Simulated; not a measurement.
## Ba_Sr (+1) in a 56-atom cell of SrAl2S4 (Cccm)

How does the lattice of SrAl2S4 (Cccm) respond to Ba_Sr at charge +1, and which states lie at the filling edge? The model is a cell of 56 host atoms with 1 Sr taken out and 1 Ba put in.

Method: plane-wave PAW DFT, PBEsol and LDA; relaxation and single points of a defect supercell at fixed charge in a uniform background.

## Step 1: The structure

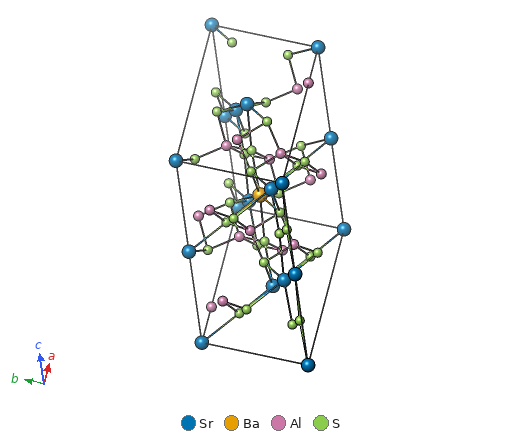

The cell as given, from a free direction (strontium blue, barium orange, aluminium pink, sulfur green). Bonds to atoms that aren't drawn are left out. Some periodic images of atoms are drawn too.

The cell holds 56 atoms: 7 Sr, 1 Ba, 16 Al and 32 S. Its edges and angles: a = 14.695 Å, b = 11.978 Å, c = 11.937 Å, α = 75.8°, β = 52.2°, γ = 52.0°. It derives from SrAl2S4 (space group Cccm). Nearest the centre at fractional (0.875, 0.375, 0.125): Ba3 at 0.00 Å, S38 at 3.07 Å, S35 at 3.07 Å, S27 at 3.07 Å, S31 at 3.07 Å, S45 at 3.11 Å, S44 at 3.11 Å, S43 at 3.11 Å. The cell carries charge +1.

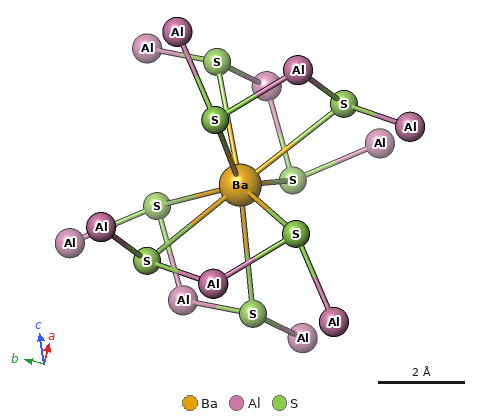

The atoms within 5 Å of the centre.

Known beforehand: the electronic dielectric constant, (5.15, 4.65, 4.64), and the static one, (9.32, 8.46, 7.92), computed on the host (DFPT, PBEsol).

The cell's shortest repeat is 11.8 Å.

Spin is on, and the cell's moment is fixed at 1 μB.

## Step 2: Geometry, PBEsol

The atoms start from small random displacements, which break the site symmetry. Forces are taken at the zone centre alone. The cell holds 1 electron fewer than the neutral one, with a uniform background that keeps it neutral on the whole. The electron count is odd, so at least one spin is unpaired; this run locks the moment at 1 μB.

File qp1_M1.relax/input.yaml:

```yaml
crystal:
  lattice:
    - [0.0, 10.36681651, 10.41477529]
    - [5.9170856, 0.0, 10.41477529]
    - [5.9170856, 10.36681651, 0.0]
  atoms:
    - { symbol: Sr, position: [0.375, 0.875, 0.125] }
    - { symbol: Sr, position: [0.375, 0.875, 0.625] }
    - { symbol: Sr, position: [0.875, 0.375, 0.125] }
    - { symbol: Sr, position: [0.875, 0.375, 0.625] }
    - { symbol: Sr, position: [0.125, 0.625, 0.375] }
    - { symbol: Sr, position: [0.125, 0.625, 0.875] }
    - { symbol: Sr, position: [0.625, 0.125, 0.375] }
    - { symbol: Sr, position: [0.625, 0.125, 0.875] }
    - { symbol: Al, position: [0.11860937, 0.88139063, 0.11981371] }
    - { symbol: Al, position: [0.11860937, 0.88139063, 0.61981371] }
    - { symbol: Al, position: [0.61860937, 0.38139063, 0.11981371] }
    - { symbol: Al, position: [0.61860937, 0.38139063, 0.61981371] }
    - { symbol: Al, position: [0.38139063, 0.61860937, 0.38018629] }
    - { symbol: Al, position: [0.38139063, 0.61860937, 0.88018629] }
    - { symbol: Al, position: [0.88139063, 0.11860937, 0.38018629] }
    - { symbol: Al, position: [0.88139063, 0.11860937, 0.88018629] }
    - { symbol: Al, position: [0.36981371, 0.13018629, 0.36860937] }
    - { symbol: Al, position: [0.36981371, 0.13018629, 0.86860937] }
    - { symbol: Al, position: [0.86981371, 0.63018629, 0.36860937] }
    - { symbol: Al, position: [0.86981371, 0.63018629, 0.86860937] }
    - { symbol: Al, position: [0.13018629, 0.36981371, 0.13139063] }
    - { symbol: Al, position: [0.13018629, 0.36981371, 0.63139063] }
    - { symbol: Al, position: [0.63018629, 0.86981371, 0.13139063] }
    - { symbol: Al, position: [0.63018629, 0.86981371, 0.63139063] }
    - { symbol: S, position: [0.32363617, 0.67636383, 0.09106716] }
    - { symbol: S, position: [0.32363617, 0.67636383, 0.59106716] }
    - { symbol: S, position: [0.82363617, 0.17636383, 0.09106716] }
    - { symbol: S, position: [0.82363617, 0.17636383, 0.59106716] }
    - { symbol: S, position: [0.17636383, 0.82363617, 0.40893284] }
    - { symbol: S, position: [0.17636383, 0.82363617, 0.90893284] }
    - { symbol: S, position: [0.67636383, 0.32363617, 0.40893284] }
    - { symbol: S, position: [0.67636383, 0.32363617, 0.90893284] }
    - { symbol: S, position: [0.34106716, 0.15893284, 0.07363617] }
    - { symbol: S, position: [0.34106716, 0.15893284, 0.57363617] }
    - { symbol: S, position: [0.84106716, 0.65893284, 0.07363617] }
    - { symbol: S, position: [0.84106716, 0.65893284, 0.57363617] }
    - { symbol: S, position: [0.15893284, 0.34106716, 0.42636383] }
    - { symbol: S, position: [0.15893284, 0.34106716, 0.92636383] }
    - { symbol: S, position: [0.65893284, 0.84106716, 0.42636383] }
    - { symbol: S, position: [0.65893284, 0.84106716, 0.92636383] }
    - { symbol: S, position: [0.41743095, 0.91743095, 0.33256905] }
    - { symbol: S, position: [0.41743095, 0.91743095, 0.83256905] }
    - { symbol: S, position: [0.91743095, 0.41743095, 0.33256905] }
    - { symbol: S, position: [0.91743095, 0.41743095, 0.83256905] }
    - { symbol: S, position: [0.08256905, 0.08256905, 0.16743095] }
    - { symbol: S, position: [0.08256905, 0.08256905, 0.66743095] }
    - { symbol: S, position: [0.58256905, 0.58256905, 0.16743095] }
    - { symbol: S, position: [0.58256905, 0.58256905, 0.66743095] }
    - { symbol: S, position: [0.08256905, 0.58256905, 0.16743095] }
    - { symbol: S, position: [0.08256905, 0.58256905, 0.66743095] }
    - { symbol: S, position: [0.58256905, 0.08256905, 0.16743095] }
    - { symbol: S, position: [0.58256905, 0.08256905, 0.66743095] }
    - { symbol: S, position: [0.41743095, 0.41743095, 0.33256905] }
    - { symbol: S, position: [0.41743095, 0.41743095, 0.83256905] }
    - { symbol: S, position: [0.91743095, 0.91743095, 0.33256905] }
    - { symbol: S, position: [0.91743095, 0.91743095, 0.83256905] }
  supercell: [1, 1, 1]
  defects: [{ substitution: { at: 2, symbol: Ba } }]
total_charge: 1
basis:
  ecutwfc: 420
  xc_grid: 2
hamiltonian:
  xc: pbesol
kpoints:
  mp_grid: { grid: [1, 1, 1] }
magnetization:
  spin_polarized: true
  initial_magnetization: 1
  spin_locking: { lock_magnetization: hard }
scf:
  occupations: { method: fixed }
  max_iter: 60
output:
  forces: true
  charged_corrections: { epsilon: [5.15, 4.65, 4.64], static_epsilon: [9.32, 8.46, 7.92] }
relax:
  f_tol: 0.02
  max_steps: 80
  random_displacement: { seed: 7629 }
checkpoint:
  write: "../qp1_M1.relax.run"
  compress: false
  write_wavefunctions: true
  write_every: 100000
```

Run with:

```console
> dft run input.yaml --threads 4 --pin off --max-ram 6594MiB --backend cpu --events-out ev --progress --plain --runs-dir out
```

Numbers of over 12 decimals in the logs are rounded to 6 here.

The log of the run:

```text
[... repeated set-up lines and file paths are left out, and long positions are rounded to six places ...]
Engine: dft, aarch64-unknown-linux-gnu
Pseudopotentials: kind: paw
Pseudopotential: Sr, paw, valence charge 10, recommended cutoff 420 eV (normal), Sr.paw
Pseudopotential: Ba, paw, valence charge 10, recommended cutoff 420 eV (normal), Ba.paw
Pseudopotential: Al, paw, valence charge 3, recommended cutoff 420 eV (normal), Al.paw
Pseudopotential: S, paw, valence charge 6, recommended cutoff 420 eV (normal), S.paw
Functional definition: PBEsol
  exchange = pbesol_x
  correlation = pbesol_c
Crystal: 56 atoms, lattice volume = 1277.713 Å³
Basis set: ecut = 420 eV, 24919 PW (Γ), exchange–correlation on 200×162×160 points (8 copies of the dense FFT grid, shifted against one another)
Bands: 216, of which v1, the nominal top of the filled ones, is band 160 counted from 1 (159 counted from 0)
Symmetry: 1 space group operations
k-points: 1
Non-local potential: Sr, projectors of the file, l = 0: 3, l = 1: 2, l = 2: 2
Non-local potential: Ba, projectors of the file, l = 0: 3, l = 1: 2, l = 2: 2, l = 3: 2
Non-local potential: Al, projectors of the file, l = 0: 2, l = 1: 2, l = 2: 1
Non-local potential: S, projectors of the file, l = 0: 2, l = 1: 2, l = 2: 2
PAW form: soft (Blöchl's): semilocal exchange-correlation on the pseudo side does not see the compensation charge
PAW frozen core: Sr, regenerated for the run's functional, and the local potential with it (the file was generated under x = pbe(κ = 0.804, μ = 0.219515), c = pbe(β = 0.066725))
PAW frozen core: Ba, regenerated for the run's functional, and the local potential with it (the file was generated under x = pbe(κ = 0.804, μ = 0.219515), c = pbe(β = 0.066725))
PAW frozen core: Al, regenerated for the run's functional, and the local potential with it (the file was generated under x = pbe(κ = 0.804, μ = 0.219515), c = pbe(β = 0.066725))
PAW frozen core: S, regenerated for the run's functional, and the local potential with it (the file was generated under x = pbe(κ = 0.804, μ = 0.219515), c = pbe(β = 0.066725))
PAW one-centre angular grid: Sr, 110 points (default); XC on 64 Gauss nodes
PAW one-centre angular grid: Ba, 194 points (default); XC on 64 Gauss nodes
PAW one-centre angular grid: Al, 110 points (default); XC on 64 Gauss nodes
PAW one-centre angular grid: S, 110 points (default); XC on 64 Gauss nodes
Initial density: superposition of atomic densities (chi_scale 0.1, normalization cell, long waves kept (reshape's long-wave potential 0.03 eV rms))
Starting moments: Σ|m| = 1 μB on 56 of 56 sites
Initial wavefunctions: pseudopotential atomic-orbital guess
Functional: x = pbesol(κ = 0.804, μ = 0.123457), c = pbesol(β = 0.046)
SCF iter   1: F=—  HF=-67116.075953 eV  |F-HF|=—  |Δ(HF+E_count)|=         —  Δρ=1.91e-2 (↑1.90e-2 ↓1.91e-2)  dr2=3.37e1  dr2_m=1.86e-2  M=1.000 μB ∫|m|=1.014 μB  β_m=0.30  ethr=3.10e-3  ⟨swp⟩=9.0  Hψ=2012  notcnv=0  defer=106
preconditioner: auto → Resta (q_TF=auto, 2.165 Å⁻¹)  ε∞=3.9  [insulator: Δε(μ)=0.017 eV  Ē_g=9.842 eV  n_scr=192 (ndim 8)  ℏωp=16.8 eV  f_vac=0.000  ε∞_Penn≈3.9]
spin=Collinear: Resta preconditioning applied to the charge; magnetization (m = ρ↑ − ρ↓) channel mixes plain (no charge-response kernel on spin).
SCF iter   2: F=—  HF=-67109.674957 eV  |F-HF|=—  |Δ(HF+E_count)|=    6.40e0  Δρ=1.38e-2 (↑1.35e-2 ↓1.38e-2)  dr2=1.75e1  dr2_m=2.41e-2  M=1.000 μB ∫|m|=1.047 μB  β_m=0.64  ethr=3.10e-3  ⟨swp⟩=4.0  Hψ=772  notcnv=0  defer=106
SCF iter   3: F=—  HF=-67104.400114 eV  |F-HF|=—  |Δ(HF+E_count)|=    5.27e0  Δρ=8.32e-3 (↑3.59e-3 ↓8.32e-3)  dr2=4.80e0  dr2_m=1.26e-1  M=1.000 μB ∫|m|=1.270 μB  β_m=0.56  ethr=3.10e-3  ⟨swp⟩=6.0  Hψ=905  notcnv=0  defer=105
SCF iter   4: F=—  HF=-67103.561261 eV  |F-HF|=—  |Δ(HF+E_count)|=   8.39e-1  Δρ=5.18e-3 (↑1.90e-3 ↓5.18e-3)  dr2=1.74e0  dr2_m=6.24e-2  M=1.000 μB ∫|m|=1.221 μB  β_m=0.78  ethr=1.50e-3  ⟨swp⟩=3.0  Hψ=463  notcnv=0  defer=106
SCF iter   5: F=—  HF=-67103.283338 eV  |F-HF|=—  |Δ(HF+E_count)|=   2.78e-1  Δρ=2.76e-3 (↑6.04e-4 ↓2.76e-3)  dr2=4.80e-1  dr2_m=1.99e-2  M=1.000 μB ∫|m|=1.145 μB  β_m=0.79  ethr=5.46e-4  ⟨swp⟩=4.5  Hψ=523  notcnv=0  defer=108
SCF iter   6: F=—  HF=-67103.256979 eV  |F-HF|=—  |Δ(HF+E_count)|=   2.64e-2  Δρ=7.85e-4 (↑3.14e-4 ↓7.85e-4)  dr2=3.72e-2  dr2_m=1.72e-3  M=1.000 μB ∫|m|=1.111 μB  β_m=0.77  ethr=1.50e-4  ⟨swp⟩=2.5  Hψ=461  notcnv=0  defer=108
SCF iter   7: F=—  HF=-67103.262163 eV  |F-HF|=—  |Δ(HF+E_count)|=   5.18e-3  Δρ=6.75e-4 (↑1.55e-4 ↓6.75e-4)  dr2=3.07e-2  dr2_m=1.10e-3  M=1.000 μB ∫|m|=1.112 μB  β_m=0.81  ethr=1.17e-5  ⟨swp⟩=4.5  Hψ=454  notcnv=0  defer=109
SCF iter   8: F=—  HF=-67103.264933 eV  |F-HF|=—  |Δ(HF+E_count)|=   2.77e-3  Δρ=7.35e-4 (↑8.60e-5 ↓7.35e-4)  dr2=3.53e-2  dr2_m=1.61e-3  M=1.000 μB ∫|m|=1.115 μB  β_m=0.73  ethr=9.62e-6  ⟨swp⟩=3.0  Hψ=335  notcnv=0  defer=109
SCF iter   9: F=—  HF=-67103.264968 eV  |F-HF|=—  |Δ(HF+E_count)|=   3.49e-5  Δρ=7.48e-5 (↑4.88e-5 ↓7.48e-5)  dr2=4.83e-4  dr2_m=1.03e-5  M=1.000 μB ∫|m|=1.112 μB  β_m=0.72  ethr=9.62e-6  ⟨swp⟩=2.5  Hψ=333  notcnv=0  defer=109
SCF iter  10: F=—  HF=-67103.266436 eV  |F-HF|=—  |Δ(HF+E_count)|=   1.47e-3  Δρ=4.39e-5 (↑2.28e-5 ↓4.39e-5)  dr2=1.70e-4  dr2_m=3.90e-6  M=1.000 μB ∫|m|=1.112 μB  β_m=0.74  ethr=1.52e-7  ⟨swp⟩=2.0  Hψ=585  notcnv=0  defer=109
SCF iter  11: F=—  HF=-67103.266562 eV  |F-HF|=—  |Δ(HF+E_count)|=   1.26e-4  Δρ=1.84e-5 (↑6.40e-6 ↓1.84e-5)  dr2=2.85e-5  dr2_m=8.53e-7  M=1.000 μB ∫|m|=1.112 μB  β_m=0.77  ethr=5.32e-8  ⟨swp⟩=2.0  Hψ=524  notcnv=0  defer=109
SCF iter  12: F=—  HF=-67103.266580 eV  |F-HF|=—  |Δ(HF+E_count)|=   1.83e-5  Δρ=1.73e-5 (↑2.03e-6 ↓1.73e-5)  dr2=2.03e-5  dr2_m=8.69e-7  M=1.000 μB ∫|m|=1.112 μB  β_m=0.80  ethr=3.13e-9  ⟨swp⟩=4.0  Hψ=1144  notcnv=0
SCF iter  13: F=-67103.266581 eV  HF=-67103.266581 eV  |F-HF|=1.14e-7  |Δ(HF+E_count)|=   5.82e-7  Δρ=2.89e-6 (↑1.15e-6 ↓2.89e-6)  dr2=5.25e-7  dr2_m=2.08e-8  M=1.000 μB ∫|m|=1.112 μB  ethr=3.13e-9  ⟨swp⟩=2.0  Hψ=1072  notcnv=0
SCF 1 converged in 13 iterations: F = -67103.266581 eV  dr2 = 5.25e-7
  greatest PAW one-centre occupation: 0.986 electrons in one spin orbital (limit 2), on the Sr atom at site 7 (counted from 0), in its partial waves of l = 0
relax step   1: F+E_penalty+E_count = -67103.26658060 eV  Δ(F+E_penalty+E_count) = +0.000e0 eV  max|allowed force component| = 1.426e0 eV/Å  Δτ_max = 0.0000 Å  (13 SCF iters, dr2 threshold 1.00e-5 eV, accepted)
[... the SCF cycles and remarks between the steps are left out from here to the last step ...]
[...]
relax step  11: F+E_penalty+E_count = -67104.54747540 eV  Δ(F+E_penalty+E_count) = +8.557e-4 eV  max|allowed force component| = 1.826e-2 eV/Å  Δτ_max = 0.0124 Å  (9 SCF iters, rejected (line search))
relax step  12: F+E_penalty+E_count = -67104.54874933 eV  Δ(F+E_penalty+E_count) = -4.182e-4 eV  max|allowed force component| = 7.642e-3 eV/Å  Δτ_max = 0.0057 Å  (8 SCF iters, accepted)
SCF iter   1: F=—  HF=-67104.547685 eV  |F-HF|=—  |Δ(HF+E_count)|=         —  Δρ=1.07e-4 (↑5.79e-5 ↓1.07e-4)  dr2=2.60e-4  dr2_m=2.82e-5  M=1.000 μB ∫|m|=1.115 μB  β_m=0.30  ethr=7.79e-7  ⟨swp⟩=5.0  Hψ=940  notcnv=0  defer=109
SCF iter   2: F=—  HF=-67104.547626 eV  |F-HF|=—  |Δ(HF+E_count)|=   5.96e-5  Δρ=7.52e-5 (↑4.27e-5 ↓7.52e-5)  dr2=1.21e-4  dr2_m=1.50e-5  M=1.000 μB ∫|m|=1.115 μB  β_m=0.63  ethr=8.15e-8  ⟨swp⟩=1.0  Hψ=448  notcnv=0  defer=107
SCF iter   3: F=—  HF=-67104.547623 eV  |F-HF|=—  |Δ(HF+E_count)|=   2.63e-6  Δρ=5.93e-5 (↑8.38e-6 ↓5.93e-5)  dr2=2.22e-4  dr2_m=1.00e-5  M=1.000 μB ∫|m|=1.115 μB  β_m=0.48  ethr=3.79e-8  ⟨swp⟩=2.0  Hψ=537  notcnv=0  defer=104
SCF iter   4: F=—  HF=-67104.547613 eV  |F-HF|=—  |Δ(HF+E_count)|=   1.04e-5  Δρ=2.96e-5 (↑7.66e-6 ↓2.96e-5)  dr2=5.44e-5  dr2_m=2.60e-6  M=1.000 μB ∫|m|=1.115 μB  β_m=0.42  ethr=3.79e-8  ⟨swp⟩=1.0  Hψ=328  notcnv=0  defer=104
SCF iter   5: F=—  HF=-67104.548792 eV  |F-HF|=—  |Δ(HF+E_count)|=   1.18e-3  Δρ=7.37e-6 (↑3.96e-6 ↓7.37e-6)  dr2=2.59e-6  dr2_m=2.11e-7  M=1.000 μB ∫|m|=1.115 μB  β_m=0.61  ethr=1.70e-8  ⟨swp⟩=1.0  Hψ=328  notcnv=0  defer=104
SCF iter   6: F=—  HF=-67104.548792 eV  |F-HF|=—  |Δ(HF+E_count)|=   1.87e-7  Δρ=3.89e-6 (↑1.42e-6 ↓3.89e-6)  dr2=1.06e-6  dr2_m=3.94e-8  M=1.000 μB ∫|m|=1.115 μB  β_m=0.60  ethr=8.12e-10  ⟨swp⟩=2.5  Hψ=570  notcnv=0  defer=104
iter 7 did not close the SCF: its close was put off for a magnetic moment that had not settled (scf_convergence_deferred on its scf_iter line)
SCF iter   7: F=-67104.548792 eV  HF=-67104.548792 eV  |F-HF|=2.97e-9  |Δ(HF+E_count)|=   9.18e-9  Δρ=5.65e-7 (↑5.16e-7 ↓5.65e-7)  dr2=1.00e-8  dr2_m=1.13e-9  M=1.000 μB ∫|m|=1.115 μB  β_m=0.80  ethr=3.13e-11  ⟨swp⟩=3.0  Hψ=1237  notcnv=0
iter 8 did not close the SCF: its close was put off for a magnetic moment that had not settled (scf_convergence_deferred on its scf_iter line)
SCF iter   8: F=-67104.548792 eV  HF=-67104.548792 eV  |F-HF|=2.83e-8  |Δ(HF+E_count)|=   6.98e-9  Δρ=6.72e-7 (↑1.69e-7 ↓6.72e-7)  dr2=3.22e-8  dr2_m=1.10e-9  M=1.000 μB ∫|m|=1.115 μB  β_m=0.71  ethr=3.15e-12  ⟨swp⟩=1.0  Hψ=1071  notcnv=0  recentre
SCF iter   9: F=-67104.548792 eV  HF=-67104.548792 eV  |F-HF|=8.73e-11  |Δ(HF+E_count)|=   1.22e-9  Δρ=6.99e-8 (↑5.42e-8 ↓6.99e-8)  dr2=4.01e-10  dr2_m=4.64e-12  M=1.000 μB ∫|m|=1.115 μB  ethr=3.15e-12  ⟨swp⟩=1.0  Hψ=844  notcnv=0
SCF 13 converged in 9 iterations: F = -67104.548792 eV  dr2 = 4.01e-10
relax step  13: F+E_penalty+E_count = -67104.54879244 eV  Δ(F+E_penalty+E_count) = -4.311e-5 eV  max|allowed force component| = 5.557e-3 eV/Å  Δτ_max = 0.0040 Å  (9 SCF iters, accepted)
NSCF: frozen V_eff on 1 k-points
the band table was solved once a step of the walk had ended and its energy, with any forces and stress, was formed, with the checks that follow a solve (2389 applications of the Hamiltonian). They found nothing against the state; [...]
SCF converged after 9 iterations
Stability checked in part: among states of this total moment the steps that led to this state did not find it unstable. No probe was made; neither looks for a lower state of another moment (fixed_total_moment; see scf.lower_state_search)
Magnetization: 1.0000 μB (160.0000 up, 159.0000 down)
Absolute magnetization: 1.1130 μB (∫|ρ↑−ρ↓|, with the PAW one-centre terms)
Spin contamination: 0.0003 ħ² per cell (⟨S²⟩ above its minimum at these occupations)
Per-site moments (μB) at R_I (Å): [(0.000616344, 1.263398), (0.00042486, 1.261592), (0.00239923, 1.296493), [... 53 left out ...]
Free energy (F): -67104.548792 eV
Harris-Foulkes:  -67104.548792 eV  (|F-HF|=8.73e-11)
Internal energy: -67104.548792 eV  (E = F + TS)
E sigma→0 (E₀):  -67104.548792 eV
Fermi energy:    4.475777 (↑ 4.452563, ↓ 4.475777) eV
--- Per-component energies (eV) ---
  E_band       = -919.413493
  E_kinetic    = 5699.057258
  E_local      = -9866.141321  (includes V_loc(G=0)·N_el)
  E_nonlocal   = 2556.236192
  E_hartree    = 2892.687557
  E_xc         = -5088.659277
  E_vxc        = -4546.689067  (∫ρ·V_xc dr)
  E_paw        = -49623.093739  (= ΣΔE_a)
  E_vpaw       = -547.251714  (= ΣTr[D̂ρ^β])
  E_aug_tail   = -0.000001  (compensation charges beyond the density's cutoff)
  E_ewald      = -13678.015928
  E_core_change = 3.380467  (= ΣΔE_core)
  E_smearing   = -0.000000  (= −TS)
  E_closure    = -0.000000  (closes the sum)
  E_deformation_potential = 12.415669  (in the stress; not in F)
  Σ components = -67104.548792   (vs F -67104.548792, Δ=0.00e0)
--- Forces (eV/Å), atoms counted from 1 ---
  atom   1  Sr    -0.00027515    -0.00015748     0.00089169
  atom   2  Sr     0.00041858     0.00055642    -0.00083054
  atom   3  Ba     0.00040384     0.00019605    -0.00077790
  [... 17 atoms left out ...]
  atom  21  Al    -0.00099159    -0.00006218    -0.00114642
  [... 5 atoms left out ...]
  atom  27  S     -0.00019125    -0.00326870     0.00030739
  [... 3 atoms left out ...]
  atom  31  S      0.00008685    -0.00025250    -0.00049157
  [... 3 atoms left out ...]
  atom  35  S      0.00225663    -0.00447865     0.00209669
  [... 2 atoms left out ...]
  atom  38  S     -0.00037688     0.00029418    -0.00131117
  [... 4 atoms left out ...]
  atom  43  S      0.00045897    -0.00055465     0.00054546
  atom  44  S     -0.00241720    -0.00357463    -0.00329240
  atom  45  S     -0.00019433     0.00313456    -0.00066847
  [... 1 atom left out ...]
  atom  47  S     -0.00067652     0.00004891     0.00337077
  [... 9 atoms left out ...]
  max |Σ_I F_I| component: 1.74e-5 eV/Å
--- Charged-cell corrections in eV (Makov–Payne, q = +1.000 e, ε = [9.320, 8.460, 7.920]) ---
  F (periodic)     = -67104.548792  (uncorrected; the corrections below are reported, never added to it)
  E_corr1          = +0.223219  (monopole, q²α_M/2ε̄L, of the cell on which ε is isotropic)
  F Makov-Payne    = -67104.325573  (F + E_corr1; no measured alignment; for a localised charge, not one spread in a band: unchecked)
  no potential alignment in this run, which stands beside a crystal: run the host's input off dft write-host-input, and read the two finished runs by dft place-levels (neither reads a slab, a wire or a sheet, whose cell leaves a vacuum)
--- Band table (eV) ---
  k-point 0 ↑: bands = ["-28.9474", "-28.9141", "-28.9134", "-28.9130", [... 208 left out ...] "10.7546", "10.7778", "10.7923", "10.7983"]
  k-point 0 ↓: bands = ["-28.9468", "-28.9133", "-28.9128", "-28.9124", [... 208 left out ...] "10.7626", "10.7869", "10.8005", "10.8057"]
--- Relaxed structure (13 steps of the walk, 11 accepted, 0 SCFs on fresh bases) ---
  F+E_penalty+E_count = -67104.54879244 eV   max|allowed force component| = 5.557e-3 eV/Å
  atoms:
    - { symbol: Sr, position: [0.374920, 0.874285, 0.125321] }
    - { symbol: Sr, position: [0.375298, 0.874160, 0.624972] }
    - { symbol: Ba, position: [0.875168, 0.374269, 0.125121] }
    [... 17 atoms left out ...]
    - { symbol: Al, position: [0.133948, 0.370643, 0.130690] }
    [... 5 atoms left out ...]
    - { symbol: S, position: [0.817969, 0.172420, 0.093898] }
    [... 3 atoms left out ...]
    - { symbol: S, position: [0.674220, 0.318659, 0.414178] }
    [... 3 atoms left out ...]
    - { symbol: S, position: [0.842717, 0.663256, 0.069547] }
    [... 2 atoms left out ...]
    - { symbol: S, position: [0.165446, 0.343093, 0.923235] }
    [... 4 atoms left out ...]
    - { symbol: S, position: [0.924002, 0.414069, 0.333886] }
    - { symbol: S, position: [0.916716, 0.421047, 0.828928] }
    - { symbol: S, position: [0.083087, 0.078081, 0.171857] }
    [... 1 atom left out ...]
    - { symbol: S, position: [0.577722, 0.583074, 0.164964] }
    [... 9 atoms left out ...]
```

Elapsed: 2.4 min, on 4 threads of Arm Neoverse V2, shared host; peak memory 2 GiB.

(Continued in part 2 of 2.)

[Logs are printed without paths, hosts, clocks, repeated set-up lines and the standing remarks that a program may print on its own settings, such as how far it seeks lower states.]

[Hosts, paths, dates, database ids (printed as entryN), source tags and the programs' standing remarks are cut or masked in the printed files.]

[A defect's name tells the site on which it was built; relaxed atoms can leave that site.]

[For some hosts the program warned that the k-mesh of the response run may be too coarse for force constants and the static dielectric constant; such warnings are not shown here.]
